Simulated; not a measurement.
```xyz
6
Lattice="3.5784 0.0000 0.0000 -1.7892 3.0990 0.0000 0.0000 0.0000 15.1001" Properties=species:S:1:pos:R:3 pbc="T T T"
V     1.7892    1.0330    0.0000
Te    0.0000    2.0660   13.3411
Te    1.7892    1.0330    5.7539
Te    1.7892    1.0330    9.3548
Te    0.0000    2.0660    1.7592
Mo    0.0000    2.0660    7.5544
```

Space group P-6m2; a structure generated by program, which may or may not match a known phase; spin-polarised.

Method: DFT PBE, scalar-relativistic, plane waves, PAW.

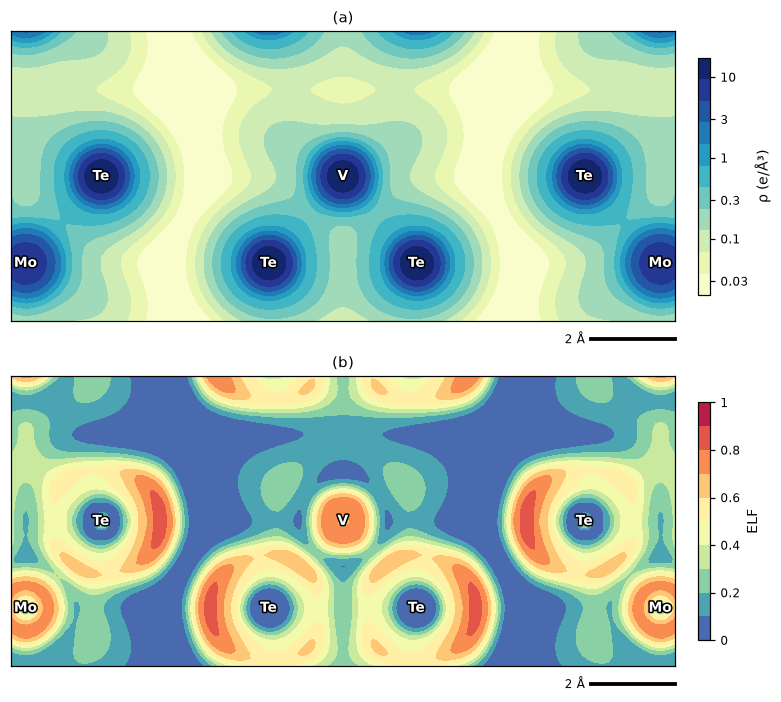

VTe4Mo. (a) valence electron density; (b) electron localisation function on the (110) plane of the conventional cell.

Core electrons are frozen (PAW), and the valence fields are smoothed inside the atomic spheres.

> Read the bonding off the picture.

The section cuts through V, Te and Mo sites. V–Te (2.71 Å): ρ at the midpoint is about 0.4 e/Å³; the ELF peaks at about 0.70 in the valence shell of Te, 1.3 Å from its nucleus, and is about 0.65 at the midpoint. Te–Mo (2.74 Å): ρ at the midpoint is about 0.44 e/Å³; the ELF peaks at about 0.65 in the valence shell of Te, 1.2 Å from its nucleus, and is about 0.55 at the midpoint. Between the atoms the lowest density in this plane is 0.009 e/Å³. The features right at V and Mo lie inside the PAW spheres, where the map follows smoothed inner orbitals and isn't to be read closely.

Timing: the PBE cell relaxation behind this (6 atoms in its input) needed 9.2 min of wall time on one thread of AMD EPYC 9R45 (Zen 5), with a peak memory of 0.96 GiB. The command was `dft run input.yaml --threads 1 --pin off --max-ram 2560MiB --backend cpu --events-out ev --progress --plain --runs-dir out`. The host was shared, and the program was a development build.
